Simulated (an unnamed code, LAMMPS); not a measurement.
# Which site? N in place of O in amorphous Al2O3 at 2.75 g/cm^3 (90 atoms)

At which site of amorphous Al2O3 at 2.75 g/cm^3 (90 atoms) does N in place of O cost least, and what about the site decides it?

Program: the unnamed code. Level of theory: Kohn-Sham DFT, PBE, PAW (set soft_2), plane waves. Results are calculated unless marked as measured.

## (1) Starting point

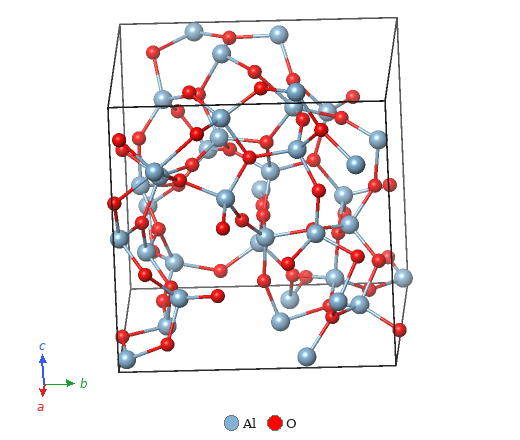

Start, viewed slightly off an axis; aluminium light blue, oxygen red. Some periodic images of atoms are drawn too.

The cell holds 90 atoms: 36 Al and 54 O. Its edges and angles: a = 10.355 Å, b = 10.355 Å, c = 10.355 Å, α = 90.0°, β = 90.0°, γ = 90.0°. 90 atoms (36 Al, 54 O) placed at random at 2.75 g/cm³, melted at 5000 K for 10 ps at fixed volume with the Morse and Coulomb pair potential with partial charges (Pedone, Malavasi, Menziani, Cormack and Segre, J. Phys. Chem. B 110, 11780 (2006)). Quenched from 5000 K to 300 K at 50 K/ps and fixed volume, held 5 ps, then minimised at fixed cell.

Limits known from the start: The quench rate of 50 K/ps is many orders above laboratory rates, so the cell is likely richer in defects and strain than a real sample. The starting topology of bonds comes from the classical model, and needn't be the one that DFT or experiment would give. Only the Γ point is sampled, in a cell whose shortest periodic width is 10 Å.

## (2) Single point at the start

The forces at the start show how far the geometry lies from a minimum of this functional.

File input.yaml:

```yaml
crystal:
  lattice:
    - [10.3547, 0.0, 0.0]
    - [0.0, 10.3547, 0.0]
    - [0.0, 0.0, 10.3547]
  atoms:
    - { symbol: Al, position: [0.9554, 0.79904, 0.23245] }
    - { symbol: Al, position: [0.36624, 0.18131, 0.21014] }
    - { symbol: Al, position: [0.60658, 0.09605, 0.32762] }
    - { symbol: Al, position: [0.65446, 0.15598, 0.62765] }
    - { symbol: Al, position: [0.5215, 0.82738, 0.38591] }
    - { symbol: Al, position: [0.24239, 0.15804, 0.78837] }
    - { symbol: Al, position: [0.23018, 0.74784, 0.7227] }
    - { symbol: Al, position: [0.34993, 0.38184, 0.989] }
    - { symbol: Al, position: [0.1271, 0.08154, 0.35224] }
    - { symbol: Al, position: [0.05942, 0.26975, 0.9832] }
    - { symbol: Al, position: [0.66497, 0.86054, 0.12815] }
    - { symbol: Al, position: [0.80199, 0.72024, 0.44362] }
    - { symbol: Al, position: [0.22744, 0.79384, 0.4046] }
    - { symbol: Al, position: [0.60011, 0.52645, 0.37135] }
    - { symbol: Al, position: [0.85654, 0.01393, 0.45786] }
    - { symbol: Al, position: [0.34029, 0.06914, 0.49573] }
    - { symbol: Al, position: [0.32326, 0.53853, 0.53204] }
    - { symbol: Al, position: [0.89512, 0.02463, 0.01465] }
    - { symbol: Al, position: [0.75784, 0.66261, 0.74892] }
    - { symbol: Al, position: [0.46701, 0.94051, 0.68666] }
    - { symbol: Al, position: [0.00564, 0.48492, 0.36465] }
    - { symbol: Al, position: [0.44938, 0.63923, 0.81206] }
    - { symbol: Al, position: [0.93736, 0.88172, 0.74195] }
    - { symbol: Al, position: [0.87187, 0.67319, 0.00103] }
    - { symbol: Al, position: [0.93604, 0.15446, 0.7326] }
    - { symbol: Al, position: [0.17358, 0.58144, 0.99988] }
    - { symbol: Al, position: [0.17066, 0.99376, 0.06966] }
    - { symbol: Al, position: [0.59966, 0.56838, 0.05052] }
    - { symbol: Al, position: [0.37049, 0.75776, 0.13821] }
    - { symbol: Al, position: [0.41652, 0.36408, 0.6938] }
    - { symbol: Al, position: [0.79127, 0.39404, 0.88427] }
    - { symbol: Al, position: [0.64738, 0.16167, 0.05964] }
    - { symbol: Al, position: [0.88562, 0.22275, 0.23773] }
    - { symbol: Al, position: [0.81896, 0.4007, 0.58866] }
    - { symbol: Al, position: [0.31365, 0.48852, 0.26139] }
    - { symbol: Al, position: [0.12879, 0.30687, 0.56014] }
    - { symbol: O, position: [0.10412, 0.78763, 0.29823] }
    - { symbol: O, position: [0.92046, 0.03109, 0.8512] }
    - { symbol: O, position: [0.48912, 0.14171, 0.10519] }
    - { symbol: O, position: [0.17657, 0.49728, 0.35884] }
    - { symbol: O, position: [0.43424, 0.53533, 0.67739] }
    - { symbol: O, position: [0.46724, 0.92164, 0.51416] }
    - { symbol: O, position: [0.691, 0.27827, 0.95274] }
    - { symbol: O, position: [0.90928, 0.62114, 0.36562] }
    - { symbol: O, position: [0.37725, 0.77754, 0.31106] }
    - { symbol: O, position: [0.60466, 0.02414, 0.71524] }
    - { symbol: O, position: [0.28366, 0.87522, 0.06451] }
    - { symbol: O, position: [0.00922, 0.93298, 0.09959] }
    - { symbol: O, position: [0.63217, 0.70137, 0.40674] }
    - { symbol: O, position: [0.26559, 0.39257, 0.60135] }
    - { symbol: O, position: [0.80519, 0.23793, 0.65749] }
    - { symbol: O, position: [0.33429, 0.07047, 0.67225] }
    - { symbol: O, position: [0.09536, 0.83457, 0.7345] }
    - { symbol: O, position: [0.19513, 0.19885, 0.45057] }
    - { symbol: O, position: [0.95983, 0.10712, 0.35287] }
    - { symbol: O, position: [0.17264, 0.40207, 0.99328] }
    - { symbol: O, position: [0.21904, 0.96132, 0.43771] }
    - { symbol: O, position: [0.59826, 0.93145, 0.27124] }
    - { symbol: O, position: [0.81171, 0.73739, 0.60817] }
    - { symbol: O, position: [0.38939, 0.80623, 0.74862] }
    - { symbol: O, position: [0.25027, 0.63054, 0.85322] }
    - { symbol: O, position: [0.4244, 0.5122, 0.3984] }
    - { symbol: O, position: [0.94945, 0.17648, 0.08481] }
    - { symbol: O, position: [0.34713, 0.34599, 0.16911] }
    - { symbol: O, position: [0.02566, 0.63512, 0.03743] }
    - { symbol: O, position: [0.24978, 0.69226, 0.54825] }
    - { symbol: O, position: [0.79271, 0.49117, 0.73357] }
    - { symbol: O, position: [0.0992, 0.20178, 0.69782] }
    - { symbol: O, position: [0.44055, 0.13403, 0.36127] }
    - { symbol: O, position: [0.91681, 0.0041, 0.61131] }
    - { symbol: O, position: [0.98529, 0.39567, 0.52851] }
    - { symbol: O, position: [0.85505, 0.8702, 0.36962] }
    - { symbol: O, position: [0.54063, 0.74448, 0.0875] }
    - { symbol: O, position: [0.60918, 0.67909, 0.81433] }
    - { symbol: O, position: [0.16964, 0.12502, 0.94363] }
    - { symbol: O, position: [0.95374, 0.36564, 0.26429] }
    - { symbol: O, position: [0.81021, 0.76748, 0.13022] }
    - { symbol: O, position: [0.9414, 0.31317, 0.87344] }
    - { symbol: O, position: [0.7619, 0.54093, 0.98417] }
    - { symbol: O, position: [0.34812, 0.29316, 0.83678] }
    - { symbol: O, position: [0.70091, 0.08866, 0.46802] }
    - { symbol: O, position: [0.72931, 0.00321, 0.04912] }
    - { symbol: O, position: [0.71097, 0.45058, 0.47207] }
    - { symbol: O, position: [0.86291, 0.75813, 0.85331] }
    - { symbol: O, position: [0.46728, 0.50465, 0.95452] }
    - { symbol: O, position: [0.21423, 0.09684, 0.20545] }
    - { symbol: O, position: [0.53185, 0.26933, 0.62993] }
    - { symbol: O, position: [0.71729, 0.18492, 0.227] }
    - { symbol: O, position: [0.59717, 0.51487, 0.20554] }
    - { symbol: O, position: [0.29379, 0.60248, 0.12938] }
kpoints:
  mp_grid: { grid: [1, 1, 1] }
hamiltonian:
  xc: pbe
scf:
  occupations: { method: fermi_dirac, width: 0.025 }
output:
  forces: true
```

Command:

```console
dft run input.yaml --threads 4 --pin off --max-ram 8192MiB --backend cpu --events-out ev --progress --plain --runs-dir out
```

Numbers of over 12 decimals in the logs are rounded to 6 here.

Log:

```text
[...]
Pseudopotentials: kind: paw
Pseudopotential: Al, paw, valence charge 3, recommended cutoff 420 eV (normal), Al.paw
Pseudopotential: O, paw, valence charge 6, recommended cutoff 420 eV (normal), O.paw
[... 5 lines on functional and potentials left out ...]
Crystal: 90 atoms, lattice volume = 1110.229 Å³
Basis set: ecut = 420 eV, 21823 PW (Γ), exchange–correlation on 144×144×144 points (8 copies of the dense FFT grid, shifted against one another)
Bands: 306, of which v1, the nominal top of the filled ones, is band 216 counted from 1 (215 counted from 0)
Symmetry: 1 space group operations
Space group: P1 (ITA 1), of the structure as read, at distance tolerance 1.0e-4 Å
k-points: 1
[... 5 lines on functional and potentials left out ...]
Initial density: superposition of atomic densities (neutral atoms: chi_scale 0, normalization atom), corrected by the library's trained network
Initial wavefunctions: pseudopotential atomic-orbital guess
[...]
SCF iter   1: F=—  HF=-50112.947097 eV  |F-HF|=—  |Δ(HF+E_count)|=         —  Δρ=2.17e-3  dr2=7.21e-2  ethr=1.77e-3  ⟨swp⟩=6.0  Hψ=1373  notcnv=0  defer=38
preconditioner: auto → Resta (q_TF=auto, 2.331 Å⁻¹)  ε∞=3.3  [insulator: Δε(μ)=3.219 eV  Ē_g=15.192 eV  σ=0.025 eV  W_gap=1.00  n_scr=250 (ndim 8)  ℏωp=23.2 eV  f_vac=0.068  D(μ)=0.00/eV (n_scr^D=0)  ε∞_Penn≈3.3]
SCF iter   2: F=—  HF=-50112.943524 eV  |F-HF|=—  |Δ(HF+E_count)|=   3.57e-3  Δρ=1.21e-3  dr2=1.65e-2  ethr=1.67e-5  ⟨swp⟩=2.0  Hψ=527  notcnv=0  defer=83
SCF iter   3: F=—  HF=-50112.945673 eV  |F-HF|=—  |Δ(HF+E_count)|=   2.15e-3  Δρ=4.99e-4  dr2=4.96e-3  ethr=3.82e-6  ⟨swp⟩=2.0  Hψ=392  notcnv=0  defer=27
automatic band count: iteration 3 solves 250 bands in place of 306: the levels show a gap, and the empty bands left out lie too high to hold charge; the band table lists the bands solved (type scf.n_extra_bands for more)
SCF iter   4: F=—  HF=-50112.946189 eV  |F-HF|=—  |Δ(HF+E_count)|=   5.16e-4  Δρ=1.43e-4  dr2=2.31e-4  ethr=1.15e-6  ⟨swp⟩=2.0  Hψ=388  notcnv=0  defer=27
SCF iter   5: F=—  HF=-50112.946273 eV  |F-HF|=—  |Δ(HF+E_count)|=   8.35e-5  Δρ=1.07e-4  dr2=9.85e-5  ethr=5.34e-8  ⟨swp⟩=2.0  Hψ=432  notcnv=0  defer=27
SCF iter   6: F=—  HF=-50112.947147 eV  |F-HF|=—  |Δ(HF+E_count)|=   8.74e-4  Δρ=2.35e-5  dr2=6.10e-6  ethr=2.28e-8  ⟨swp⟩=2.0  Hψ=437  notcnv=0  defer=27
SCF iter   7: F=—  HF=-50112.947151 eV  |F-HF|=—  |Δ(HF+E_count)|=   3.93e-6  Δρ=8.72e-6  dr2=7.99e-7  ethr=1.41e-9  ⟨swp⟩=2.0  Hψ=400  notcnv=0  defer=27
SCF iter   8: F=—  HF=-50112.947151 eV  |F-HF|=—  |Δ(HF+E_count)|=   5.71e-7  Δρ=5.71e-6  dr2=2.92e-7  ethr=1.85e-10  ⟨swp⟩=2.0  Hψ=438  notcnv=0  defer=27
SCF iter   9: F=-50112.947151 eV  HF=-50112.947151 eV  |F-HF|=1.62e-8  |Δ(HF+E_count)|=   2.23e-8  Δρ=1.19e-6  dr2=1.55e-8  ethr=2.31e-11  ⟨swp⟩=2.0  Hψ=884  notcnv=0
SCF 1 converged in 9 iterations: F = -50112.947151 eV  dr2 = 1.55e-8
[...]
SCF converged after 9 iterations
Free energy (F): -50112.947151 eV
Harris-Foulkes:  -50112.947151 eV  (|F-HF|=1.62e-8)
Internal energy: -50112.947151 eV  (E = F + TS)
E sigma→0 (E₀):  -50112.947151 eV
Fermi energy:    5.715175 eV
--- Per-component energies (eV) ---
[...]
Σ components = -50112.947151   (vs F -50112.947151, Δ=0.00e0)
--- Forces (eV/Å), atoms counted from 1 ---
  atom   1  Al    -0.19733442     0.21597727     0.30959114
  atom   2  Al     0.32054968    -0.27245552     0.17237978
  atom   3  Al    -0.01499575     0.11738799    -0.48317985
  atom   4  Al    -0.63246975    -0.14992134     0.06603906
[...]
atom  90  O     -0.13721781    -0.21049849    -0.16929362
  max |Σ_I F_I| component: 1.88e-4 eV/Å
```

Run time: 7.2 s. Hardware: 4 threads of AMD EPYC 9B14 (Zen 4), shared host; peak memory 1.3 GiB; 22 s of CPU time.

In the SCF lines HF is the Harris–Foulkes energy and dr2 the Hartree energy of the density residual, in eV; the loop may stop once dr2 is under the threshold and the program's other checks hold. Hψ counts applications of the Hamiltonian.

The r.m.s. force at the start is 0.35 eV/Å.

## (3) Relaxation

The atoms are relaxed in the fixed cell, aiming at the force tolerance of the input.

File input.yaml:

```yaml
crystal:
  lattice:
    - [10.3547, 0.0, 0.0]
    - [0.0, 10.3547, 0.0]
    - [0.0, 0.0, 10.3547]
  atoms:
    [... the 90 atom lines of step 2 ...]
kpoints:
  mp_grid: { grid: [1, 1, 1] }
hamiltonian:
  xc: pbe
scf:
  occupations: { method: fermi_dirac, width: 0.025 }
output:
  forces: true
relax:
  f_tol: 0.05
  max_steps: 150
```

Log:

```text
[...]
Crystal: 90 atoms, lattice volume = 1110.229 Å³
Basis set: ecut = 420 eV, 21823 PW (Γ), exchange–correlation on 144×144×144 points (8 copies of the dense FFT grid, shifted against one another)
Bands: 306, of which v1, the nominal top of the filled ones, is band 216 counted from 1 (215 counted from 0)
Symmetry: 1 space group operations
[...]
k-points: 1
[...]
SCF iter   1: F=—  HF=-50112.947096 eV  |F-HF|=—  |Δ(HF+E_count)|=         —  Δρ=2.17e-3  dr2=7.21e-2  ethr=1.77e-3  ⟨swp⟩=6.0  Hψ=1373  notcnv=0  defer=38
[...]
SCF iter   6: F=-50112.947149 eV  HF=-50112.947147 eV  |F-HF|=2.42e-6  |Δ(HF+E_count)|=   7.52e-6  Δρ=2.24e-5  dr2=5.81e-6  ethr=1.45e-8  ⟨swp⟩=4.0  Hψ=840  notcnv=0
SCF 1 converged in 6 iterations: F = -50112.947149 eV  dr2 = 5.81e-6
[...]
relax step   1: F+E_penalty+E_count = -50112.94714929 eV  Δ(F+E_penalty+E_count) = +0.000e0 eV  max|allowed force component| = 1.563e0 eV/Å  Δτ_max = 0.0000 Å  (6 SCF iters, dr2 threshold 6.25e-5 eV, accepted)
[...]
relax step   2: F+E_penalty+E_count = -50113.65476812 eV  Δ(F+E_penalty+E_count) = -7.076e-1 eV  max|allowed force component| = 6.961e-1 eV/Å  Δτ_max = 0.0756 Å  (5 SCF iters, dr2 threshold 1.00e-4 eV, accepted)
[...]
relax step   3: F+E_penalty+E_count = -50114.24951126 eV  Δ(F+E_penalty+E_count) = -5.947e-1 eV  max|allowed force component| = 3.478e-1 eV/Å  Δτ_max = 0.1161 Å  (6 SCF iters, dr2 threshold 3.03e-5 eV, accepted)
relax step   4: F+E_penalty+E_count = -50114.48863532 eV  Δ(F+E_penalty+E_count) = -2.391e-1 eV  max|allowed force component| = 1.247e-1 eV/Å  Δτ_max = 0.2000 Å  (7 SCF iters, dr2 threshold 2.40e-5 eV, accepted)
[...]
relax step   5: F+E_penalty+E_count = -50114.50592201 eV  Δ(F+E_penalty+E_count) = -1.729e-2 eV  max|allowed force component| = 3.081e-2 eV/Å  Δτ_max = 0.0699 Å  (9 SCF iters, accepted)
SCF converged after 9 iterations
Free energy (F): -50114.505922 eV
[...]
Internal energy: -50114.505922 eV  (E = F + TS)
E sigma→0 (E₀):  -50114.505922 eV
Fermi energy:    5.616294 eV
[...]
--- Forces (eV/Å), atoms counted from 1 ---
  atom   1  Al    -0.00756438    -0.02166499    -0.00161062
  atom   2  Al    -0.00719866     0.00817087     0.00411898
  atom   3  Al     0.00415103     0.00509640    -0.00083571
  atom   4  Al     0.00988206     0.00241898    -0.00741659
  atom   5  Al     0.00479545    -0.01288380    -0.00200540
  atom   6  Al    -0.00747779     0.01446810     0.00355194
  atom   7  Al    -0.02034860     0.00422928    -0.00658182
  atom   8  Al    -0.01247153    -0.00221392     0.01041831
  atom   9  Al    -0.00310063     0.00170431     0.00723954
  atom  10  Al     0.00100621     0.00440912     0.00272580
  atom  11  Al    -0.00037899     0.00710305     0.00098852
  atom  12  Al     0.00792859    -0.01824823    -0.01375116
  atom  13  Al     0.01164557     0.00160342    -0.00473942
  atom  14  Al    -0.00179885    -0.00837947     0.01652916
[...]
atom  89  O      0.00675719     0.01360674    -0.03080617
  atom  90  O     -0.00844434     0.00451947    -0.00160050
  max |Σ_I F_I| component: 1.54e-4 eV/Å
--- Relaxed structure (5 steps of the walk, 5 accepted, 0 SCFs on fresh bases) ---
  F+E_penalty+E_count = -50114.50592201 eV   max|allowed force component| = 3.081e-2 eV/Å
  atoms:
    - { symbol: Al, position: [0.958378, 0.788688, 0.240479] }
    - { symbol: Al, position: [0.367513, 0.178457, 0.208870] }
    - { symbol: Al, position: [0.608041, 0.102166, 0.323828] }
    - { symbol: Al, position: [0.647791, 0.149497, 0.630230] }
[...]
- { symbol: O, position: [0.294203, 0.605109, 0.129320] }
```

The job ended after 21 s (4 threads; peak memory 1.3 GiB).

The relaxation converged after 5 steps, 1.56 eV below its start, with a largest force component of 0.031 eV/Å.

## (4) Single point at the relaxed geometry

One more single point at the end of the walk gives the fuller output and checks the residual forces.

File input.yaml:

```yaml
crystal:
  lattice:
    - [10.3547, 0.0, 0.0]
    - [0.0, 10.3547, 0.0]
    - [0.0, 0.0, 10.3547]
  atoms:
    - { symbol: Al, position: [0.95838, 0.78869, 0.24048] }
    - { symbol: Al, position: [0.36751, 0.17846, 0.20887] }
    - { symbol: Al, position: [0.60804, 0.10217, 0.32383] }
    - { symbol: Al, position: [0.64779, 0.1495, 0.63023] }
    - { symbol: Al, position: [0.52521, 0.83301, 0.38997] }
    - { symbol: Al, position: [0.23906, 0.15153, 0.79125] }
    [... 78 atom lines left out ...]
    - { symbol: O, position: [0.45815, 0.50135, 0.94805] }
    - { symbol: O, position: [0.2129, 0.09574, 0.20485] }
    - { symbol: O, position: [0.51697, 0.25454, 0.61121] }
    - { symbol: O, position: [0.71675, 0.19493, 0.223] }
    - { symbol: O, position: [0.59115, 0.51573, 0.19364] }
    - { symbol: O, position: [0.2942, 0.60511, 0.12932] }
kpoints:
  mp_grid: { grid: [1, 1, 1] }
hamiltonian:
  xc: pbe
scf:
  occupations: { method: fermi_dirac, width: 0.025 }
output:
  forces: true
  stress: true
  populations: true
  dos:
    method: { smearing: { sigma: 0.08 } }
    de: 0.1
    projected: { site_lists: { Al: [Al], O: [O] } }
  eigenvalues: true
  write_density: true
  write_potential: true
  volumetric_format: npy
```

Log:

```text
[...]
Crystal: 90 atoms, lattice volume = 1110.229 Å³
Basis set: ecut = 420 eV, 21823 PW (Γ), exchange–correlation on 144×144×144 points (8 copies of the dense FFT grid, shifted against one another)
Bands: 306, of which v1, the nominal top of the filled ones, is band 216 counted from 1 (215 counted from 0)
Symmetry: 1 space group operations
[...]
k-points: 1
[...]
SCF iter   1: F=—  HF=-50114.504878 eV  |F-HF|=—  |Δ(HF+E_count)|=         —  Δρ=2.21e-3  dr2=7.25e-2  ethr=1.77e-3  ⟨swp⟩=6.0  Hψ=1369  notcnv=0  defer=35
[...]
SCF iter   9: F=-50114.505924 eV  HF=-50114.505924 eV  |F-HF|=3.80e-9  |Δ(HF+E_count)|=   5.88e-8  Δρ=1.42e-6  dr2=2.08e-8  ethr=2.31e-11  ⟨swp⟩=18.0  Hψ=2426  notcnv=0
SCF 1 converged in 9 iterations: F = -50114.505924 eV  dr2 = 2.08e-8
[...]
SCF converged after 9 iterations
Free energy (F): -50114.505924 eV
[...]
Internal energy: -50114.505924 eV  (E = F + TS)
E sigma→0 (E₀):  -50114.505924 eV
Fermi energy:    5.616146 eV
[...]
--- Forces (eV/Å), atoms counted from 1 ---
  atom   1  Al    -0.00949416    -0.02194476    -0.00194336
  atom   2  Al    -0.00601011     0.00736158     0.00391600
  atom   3  Al     0.00437838     0.00443800    -0.00144608
  atom   4  Al     0.00995908     0.00167872    -0.00762224
  atom   5  Al     0.00663863    -0.01301214    -0.00145877
  atom   6  Al    -0.00905052     0.01554036     0.00426770
  atom   7  Al    -0.01935536     0.00524227    -0.00661690
  atom   8  Al    -0.01281007    -0.00204505     0.00910124
  atom   9  Al    -0.00307513     0.00210083     0.00694048
  atom  10  Al     0.00136353     0.00561313     0.00139494
  atom  11  Al     0.00051732     0.00720213     0.00140840
  atom  12  Al     0.00818618    -0.01788707    -0.01454969
  atom  13  Al     0.01045692     0.00255922    -0.00584334
  atom  14  Al    -0.00044847    -0.00815357     0.01732602
[...]
atom  89  O      0.00689702     0.01354185    -0.03098484
  atom  90  O     -0.00780851     0.00489492    -0.00112789
  max |Σ_I F_I| component: 1.20e-4 eV/Å
--- Stress (GPa, compression-positive) ---
       -3.641828       0.074905       1.264963
        0.074905      -3.239164       1.333920
        1.264970       1.333923      -2.875852
  P = ⅓ Tr σ = -3.2523 GPa (-32.523 kbar)
--- Band table (eV) ---
[...]
--- Löwdin populations: 90 sites ---
  site symbol       q [e]
     0     Al      1.6822
     1     Al      1.6248
     2     Al      1.6280
[...]
89      O      6.8362
  spilling = 0.008387 (of n_electrons = 432.000000)
```

The job ended after 8.8 s (4 threads; peak memory 1.3 GiB; 31 s of CPU time).

Read from the output:

| Quantity | Value |
| --- | --- |
| free energy | -50114.5059 eV |
| free energy per atom | -556.8278 eV/atom |
| SCF cycles | 9 |
| pressure | -3.252 GPa |
| r.m.s. force component | 0.00775 eV/Å |
| longest force | 0.03451 eV/Å |
| Fermi energy | 5.616 eV |
| gap (highest filled to lowest empty level) | 3.281 eV |
| spilling of the projection | 0.008387 |

(Continued in part 2 of 4.)

[Logs are printed without paths, hosts, clocks, repeated set-up lines and the standing remarks that a program may print on its own settings, such as how far it seeks lower states.]

[Hosts, paths, dates, database ids (printed as entryN), source tags and the programs' standing remarks are cut or masked in the printed files.]
